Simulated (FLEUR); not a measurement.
# NaNiO2: which magnetic order is lowest

A self-consistent run ends on one state, which hangs on the start. Several orders of NaNiO2 are started in FLEUR and their energies compared.

Calculated with FLEUR MaX-R8.1; PBEsol with U = 6 eV on Ni d; all-electron FLAPW, Dirac cores, scalar-relativistic bands.

**What experiment says.**

“Ordering and Spin Waves in NaNiO2 : A Stacked Quantum Ferromagnet” (2004, arxiv:cond-mat/0409727) reports for NaNiO2, monoclinic Jahn-Teller distorted layered structure, by neutron diffraction (30 g polycrystalline, solid-state synthesis in O2): moment (ordered moment per Ni, approximate) about 1 μB [only stated as consistent with modelling of very weak magnetic Bragg peaks; no refined …].

## Step 1: Set-up

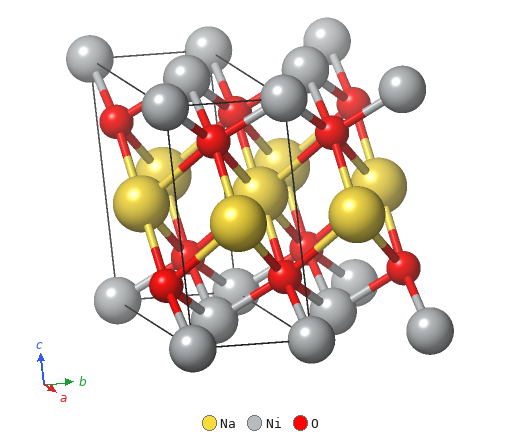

Start, viewed slightly off an axis; sodium yellow, nickel light grey, oxygen red. 1×2×1 cells are drawn. This picture shows the conventional cell, with its axes. Some periodic images of atoms are drawn too.

## Step 2: Order 1, typed as ferro +

The parallel start is the test of whether parallel moments hold. The U counters the self-interaction that shrinks the moments of a localised shell.

inpgen writes inp.xml from crystal.txt; cutoffs, mixing, functional, smearing and local orbitals are then set in the file. The k list default-1 (kpts.xml, not shown) is a Γ-centred 8×8×4 mesh; where the ranks do not divide the number of points, some are split in two of half the weight.

File inp.xml:

```
<?xml version="1.0" encoding="UTF-8" standalone="no"?>
<fleurInput fleurInputVersion="0.39">
   <comment>
      NaNiO2
   </comment>
   <calculationSetup>
      <cutoffs Kmax="4.4" Gmax="13.2" GmaxXC="13.2" numbands="0"/>
      <scfLoop itmax="130" minDistance="0.0001" maxIterBroyd="15" imix="Anderson" alpha="0.05" precondParam="0.0" spinf="2.0" sdNocoIR="T"/>
      <coreElectrons ctail="T" frcor="F" kcrel="0" coretail_lmax="0"/>
      <xcFunctional name="PBEs" relativisticCorrections="F"/>
      <magnetism jspins="2"/>
      <soc l_soc="F" theta="0.0" phi="0.0" spav="F"/>
      <expertModes spex="0" secvar="F"/>
      <geometryOptimization l_f="F" forcealpha="1.0" forcemix="BFGS" epsdisp="0.00001" epsforce="0.00001"/>
      <ldaU l_linMix="F" mixParam="0.05" spinf="1.0"/>
   </calculationSetup>
   <cell>
      <bzIntegration valenceElectrons="39.0" mode="hist" fermiSmearingEnergy="0.00183747">
         <kPointListSelection listName="default-1"/>
         <xi:include xmlns:xi="http://www.w3.org/2001/XInclude" href="kpts.xml"> </xi:include>
      </bzIntegration>
      <xi:include xmlns:xi="http://www.w3.org/2001/XInclude" href="sym.xml"> </xi:include>
      <bulkLattice scale="1.0">
         <bravaisMatrix>
            <row-1>    5.0361201220589997    -2.7023083581779996     0.0000000000000000</row-1>
            <row-2>    5.0361201220589997     2.7023083581779996     0.0000000000000000</row-2>
            <row-3>   -3.6994398489547748     0.0000000000000000     9.8946013357109095</row-3>
         </bravaisMatrix>
      </bulkLattice>
   </cell>
   <atomSpecies>
      <species name="Sodium (Na)" element="Na" atomicNumber="11">
         <mtSphere radius="2.63" gridPoints="869" logIncrement="0.013"/>
         <atomicCutoffs lmax="10" lnonsphr="8"/>
         <electronConfig flipSpins="F">
            <coreConfig>(1s1/2)</coreConfig>
            <valenceConfig>(2s1/2) (2p1/2) (2p3/2) (3s1/2)</valenceConfig>
            <stateOccupation state="(3s1/2)" spinUp="0.500000" spinDown="0.500000"/>
         </electronConfig>
         <energyParameters s="3" p="3" d="3" f="4"/>
         <lo type="SCLO" l="0" n="2" eDeriv="0"/>
         <lo type="SCLO" l="1" n="2" eDeriv="0"/>
      </species>
      <species name="Nickel (Ni2.001" element="Ni" atomicNumber="28">
         <mtSphere radius="2.3" gridPoints="761" logIncrement="0.016"/>
         <atomicCutoffs lmax="8" lnonsphr="6"/>
         <electronConfig flipSpins="F">
            <coreConfig>(1s1/2) (2s1/2) (2p1/2) (2p3/2)</coreConfig>
            <valenceConfig>(3s1/2) (3p1/2) (3p3/2) (4s1/2) (3d3/2) (3d5/2)</valenceConfig>
            <stateOccupation state="(3d3/2)" spinUp="2.0" spinDown="1.2"/>
            <stateOccupation state="(3d5/2)" spinUp="3.0" spinDown="1.8"/>
         </electronConfig>
         <energyParameters s="4" p="4" d="3" f="4"/>
         <ldaU l="2" U="6.0" J="0.0" l_amf="F"/>
         <lo type="SCLO" l="0" n="3" eDeriv="0"/>
         <lo type="SCLO" l="1" n="3" eDeriv="0"/>
      </species>
      <species name="Oxygen (O)" element="O" atomicNumber="8">
         <mtSphere radius="1.3" gridPoints="431" logIncrement="0.024"/>
         <atomicCutoffs lmax="6" lnonsphr="4"/>
         <electronConfig flipSpins="F">
            <coreConfig>(1s1/2)</coreConfig>
            <valenceConfig>(2s1/2) (2p1/2) (2p3/2)</valenceConfig>
            <stateOccupation state="(2p1/2)" spinUp="0.666667" spinDown="0.666667"/>
            <stateOccupation state="(2p3/2)" spinUp="1.333333" spinDown="1.333333"/>
         </electronConfig>
         <energyParameters s="2" p="2" d="3" f="4"/>
      </species>
   </atomSpecies>
   <atomGroups>
      <atomGroup species="Sodium (Na)">
         <relPos label="                   1">1.000/2.000 1.000/2.000 1.000/2.000</relPos>
         <force calculate="T" relaxXYZ="TTT"/>
      </atomGroup>
      <atomGroup species="Nickel (Ni2.001">
         <relPos label="                   2">.0000000000 .0000000000 .0000000000</relPos>
         <force calculate="T" relaxXYZ="TTT"/>
      </atomGroup>
      <atomGroup species="Oxygen (O)">
         <relPos label="                   3">.2780000000 .2780000000 -.2050000000</relPos>
         <relPos label="                   4">-.2780000000 -.2780000000 .2050000000</relPos>
         <force calculate="T" relaxXYZ="TTT"/>
      </atomGroup>
   </atomGroups>
   <output dos="F" band="F" slice="F">
      <bandDOS minEnergy="-.5*Htr" maxEnergy="0.5*Htr" sigma="0.015" storeEVData="T"/>
      <plotting iplot="0" polar="F">
         <plot TwoD="T" vec1="  1.0  0.0  0.0" vec2="  0.0  1.0  0.0" vec3="  0.0  0.0  1.0" zero="  0.0  0.0  0.0" file="plot"/>
      </plotting>
      <moessbauerParams electricFieldGradient="F" isomerShift="F" coreHyperfine="F" valenceHyperfine="F"/>
   </output>
</fleurInput>
```

File crystal.txt:

```
NaNiO2
&input film=F cartesian=F /
2.66500000000  -1.43000000000  0.00000000000
2.66500000000  1.43000000000  0.00000000000
-1.95765926120  0.00000000000  5.23599753790
1.8897261246
1.0 1.0 1.0

4
11 0.50000000000  0.50000000000  0.50000000000
28 0.00000000000  0.00000000000  0.00000000000 : 2.001
8 0.27800000000  0.27800000000  0.79500000000
8 0.72200000000  0.72200000000  0.20500000000

&kpt div1=8 div2=8 div3=4 gamma=T /
```

Run with:

```console
$ OMP_NUM_THREADS=1 inpgen -f crystal.txt > inpgen.log  # inp.xml is then edited as shown
$ OMP_NUM_THREADS=1 mpirun -n 4 fleur_MPI > fleur.log
```

The log of the run:

```text
Welcome to FLEUR        (www.flapw.de)
      MaX-Release 8.1          (www.max-centre.eu)

 ========== k-point set info ==========
 Selected k-point list: default-1
 k-point list type: mesh
 0 x 0 x 0
 Number of k points: 80

 ------------Calculation Setup---------------------------
 Number of MPI-tasks      :            4
 Number of PE/node        :            4
 Number of OMP-threads    :            1
 k-points in parallel     :            4
 pe's per k-point         :            1
 No of k-point loops      :           20
 Eigenvalue solver        :       lapack
 Number of basis functions:          426
 Approximate size of matrices (H+S) per k-point:         0.003 GB
 --------------------------------------------------------
 no density matrix found ... skipping LDA+U
 Reset of history
 Iteration:     1   Distance:      31.21747098 me/bohr^3
 Iteration:     2   Distance:      30.24069458 me/bohr^3
 Iteration:     3   Distance:      25.28062833 me/bohr^3
 Iteration:     4   Distance:      21.94793199 me/bohr^3
 Iteration:     5   Distance:      18.26195819 me/bohr^3
 Iteration:     6   Distance:      17.16514570 me/bohr^3
 Iteration:     7   Distance:      17.25131255 me/bohr^3
 Iteration:     8   Distance:      15.99321808 me/bohr^3
 Iteration:     9   Distance:      11.02741123 me/bohr^3
 Iteration:    10   Distance:      12.37446072 me/bohr^3
[... 24 iterations left out ...]
 Iteration:    35   Distance:       0.00200597 me/bohr^3
 Iteration:    36   Distance:       0.00175497 me/bohr^3
 Iteration:    37   Distance:       0.00115673 me/bohr^3
 Iteration:    38   Distance:       0.00080832 me/bohr^3
 Iteration:    39   Distance:       0.00116230 me/bohr^3
 Iteration:    40   Distance:       0.00082764 me/bohr^3
 Iteration:    41   Distance:       0.00032849 me/bohr^3
 Iteration:    42   Distance:       0.00031092 me/bohr^3
 Iteration:    43   Distance:       0.00013937 me/bohr^3
 Iteration:    44   Distance:       0.00009770 me/bohr^3

 ********************************************************************
 Run finished successfully
 Stop message:
   all done
 ********************************************************************

--- out.xml (last complete iteration) ---
<iteration numberForCurrentRun="   44" overallNumber="   44">
         [... left out ...]
         <bandgap value="0.0619942252" units="eV"/>
         <sumValenceSingleParticleEnergies value="-25.7470167296" units="Htr"/>
         <FermiEnergy value="0.2371438741" units="Htr"/>
         <valenceDensity>
            <mtCharges spin="1">
               <mtCharge atomType="1" total="4.3104331" s="1.0830962" p="3.1034589" d="0.0797805" f="0.0295488"/>
               <mtCharge atomType="2" total="9.0930663" s="1.1915313" p="3.2399647" d="4.5975322" f="0.0469864"/>
               <mtCharge atomType="3" total="2.0002571" s="0.6441418" p="1.3541062" d="0.0017528" f="0.0002114"/>
            </mtCharges>
            <mtCharges spin="2">
               <mtCharge atomType="1" total="4.3097917" s="1.0793281" p="3.1033820" d="0.0817779" f="0.0302116"/>
               <mtCharge atomType="2" total="7.9505414" s="1.1810378" p="3.2329698" d="3.4716310" f="0.0470850"/>
               <mtCharge atomType="3" total="2.0499453" s="0.6391756" p="1.4090874" d="0.0014686" f="0.0001747"/>
            </mtCharges>
            <spinDependentCharge spin="1" total="20.0000000" interstitial="2.5959865" mtSpheres="17.4040135"/>
            <spinDependentCharge spin="2" total="19.0000000" interstitial="2.6397764" mtSpheres="16.3602236"/>
            <totalCharge value="39.0000000000"/>
         </valenceDensity>
         [... left out ...]
         <allElectronCharges>
            <spinDependentCharge spin="1" total="28.0000000" interstitial="2.5959901" mtSpheres="25.4040099"/>
            <spinDependentCharge spin="2" total="27.0000000" interstitial="2.6397800" mtSpheres="24.3602200"/>
            <totalCharge value="54.9999999987"/>
         </allElectronCharges>
         <magneticMomentsInMTSpheres units="muBohr">
            <globalMagMoment atomType="1" vec="0.00000   0.00000   0.00064"/>
            <localMagMoment atomType="1" vec="0.00000   0.00000   0.00064"/>
            <globalMagMoment atomType="2" vec="0.00000   0.00000   1.14252"/>
            <localMagMoment atomType="2" vec="0.00000   0.00000   1.14252"/>
            <globalMagMoment atomType="3" vec="0.00000   0.00000  -0.04969"/>
            <localMagMoment atomType="3" vec="0.00000   0.00000  -0.04969"/>
         </magneticMomentsInMTSpheres>
         <moessbauerParams unitsHFF="kG" unitsIS="e/bohr^3" unitsEFG="Htr/bohr^2">
         </moessbauerParams>
         <totalEnergy value="    -1831.5131758416" units="Htr">
            <sumOfEigenvalues value="    -1029.4954220293">
               <coreElectrons value="-1003.7484052997"/>
               <valenceElectrons value="-25.7470167296"/>
            </sumOfEigenvalues>
            <densityCoulombPotentialIntegral value="-2762.4447414547"/>
            <densityEffectivePotentialIntegral value="-2883.8017439517"/>
            <chargeDenXCDenIntegral value="-92.8146418141"/>
            <FockExchangeEnergyValence value="0.0000000000"/>
            <FockExchangeEnergyCore value="0.0000000000"/>
            <atomTypeDependentContributions atomType="1">
               <electronNucleiInteractionDifferentMTs value="195.0726197463"/>
               <MadelungTerm value="-2.6870261511"/>
            </atomTypeDependentContributions>
            <atomTypeDependentContributions atomType="2">
               <electronNucleiInteractionDifferentMTs value="1823.2519125455"/>
               <MadelungTerm value="-9.6045549188"/>
            </atomTypeDependentContributions>
            <atomTypeDependentContributions atomType="3">
               <electronNucleiInteractionDifferentMTs value="169.4806262109"/>
               <MadelungTerm value="-12.4898563353"/>
            </atomTypeDependentContributions>
            <dftUCorrection value="-0.8041106852"/>
            <tkbTimesEntropy value="0.0000551011"/>
            <freeEnergy value="-1831.5132309427"/>
            <extrapolationTo0K value="-1831.5132033922"/>
         </totalEnergy>
         <ldaUDensityMatrix>
            <densityMatrixFor spin="1" atomType="2" uIndex="1" l="2" U="6.00000000" J="0.00000000">
               (+0.93749,+0.00000) (-0.07395,+0.00000) (+0.00057,+0.00000) (-0.06012,+0.00000) (+0.05082,+0.00000)
               (-0.07395,+0.00000) (+0.87483,+0.00000) (+0.00335,+0.00000) (-0.11386,+0.00000) (+0.06012,+0.00000)
               (+0.00057,+0.00000) (+0.00335,+0.00000) (+0.97289,+0.00000) (-0.00335,+0.00000) (+0.00057,+0.00000)
               (-0.06012,+0.00000) (-0.11386,+0.00000) (-0.00335,+0.00000) (+0.87483,+0.00000) (+0.07395,+0.00000)
               (+0.05082,+0.00000) (+0.06012,+0.00000) (+0.00057,+0.00000) (+0.07395,+0.00000) (+0.93749,+0.00000)
            </densityMatrixFor>
            <densityMatrixFor spin="2" atomType="2" uIndex="1" l="2" U="6.00000000" J="0.00000000">
               (+0.71842,+0.00000) (+0.04068,+0.00000) (+0.01962,+0.00000) (-0.33108,+0.00000) (-0.04052,+0.00000)
               (+0.04068,+0.00000) (+0.53391,+0.00000) (-0.02155,+0.00000) (+0.03233,+0.00000) (+0.33108,+0.00000)
               (+0.01962,+0.00000) (-0.02155,+0.00000) (+0.96696,+0.00000) (+0.02155,+0.00000) (+0.01962,+0.00000)
               (-0.33108,+0.00000) (+0.03233,+0.00000) (+0.02155,+0.00000) (+0.53391,+0.00000) (-0.04068,+0.00000)
               (-0.04052,+0.00000) (+0.33108,+0.00000) (+0.01962,+0.00000) (-0.04068,+0.00000) (+0.71842,+0.00000)
            </densityMatrixFor>
         </ldaUDensityMatrix>
         <ldaUDensityMatrixConvergence>
            <distance spin="1" distance="0.000002"/>
            <distance spin="2" distance="0.000009"/>
         </ldaUDensityMatrixConvergence>
         <densityConvergence units="me/bohr^3">
            <chargeDensity spin="1" distance="0.0000233347"/>
            <chargeDensity spin="2" distance="0.0000885534"/>
            <overallChargeDensity distance="0.0000850160"/>
            <spinDensity distance="0.0000976970"/>
         </densityConvergence>
      </iteration>
```

Wall time 2 min (4 MPI ranks of Arm Neoverse V2, shared host); peak memory 0.37 GiB.

Spin moment in the muffin-tin sphere by atom:

| atom | spin moment in the muffin-tin sphere (μB) |
| --- | --- |
| Na1 | 0.00 |
| Ni2 | 1.14 |
| O3 | -0.05 |
| O4 | -0.05 |

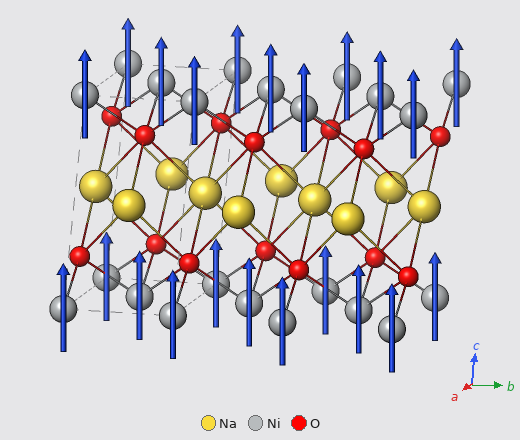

Spin moment in the muffin-tin sphere as arrows, the longest 1.14 μB. Up and down stand for the sign. Arrows give size and sign along the axis of quantisation, drawn up and down the page. 1×3×1 conventional cells are drawn. Some periodic images of atoms are drawn too.

Numbers from this step:

```
free energy                                                       : -49838.0139 eV
program's band gap on this mesh (in a metal only a level spacing) : 0.06199 eV
magnetization                                                     : 1 μB
final state                                                       : ferromagnetic
```

After 44 cycles the largest moment stands at 1.14 μB.

(Continued in part 2 of 3.)

[Logs and program files are shortened in this print: banners, set-up blocks, solver, clock and traceback lines can be left out without a mark of their own.]

[Logs are printed without paths, hosts, clocks, repeated set-up lines and the standing remarks that a program may print on its own settings, such as how far it seeks lower states.]

[Hosts, paths, dates, database ids (printed as entryN), source tags and the programs' standing remarks are cut or masked in the printed files.]

[Where a cell is said to come from a database of computed structures, the database is the Materials Project.]
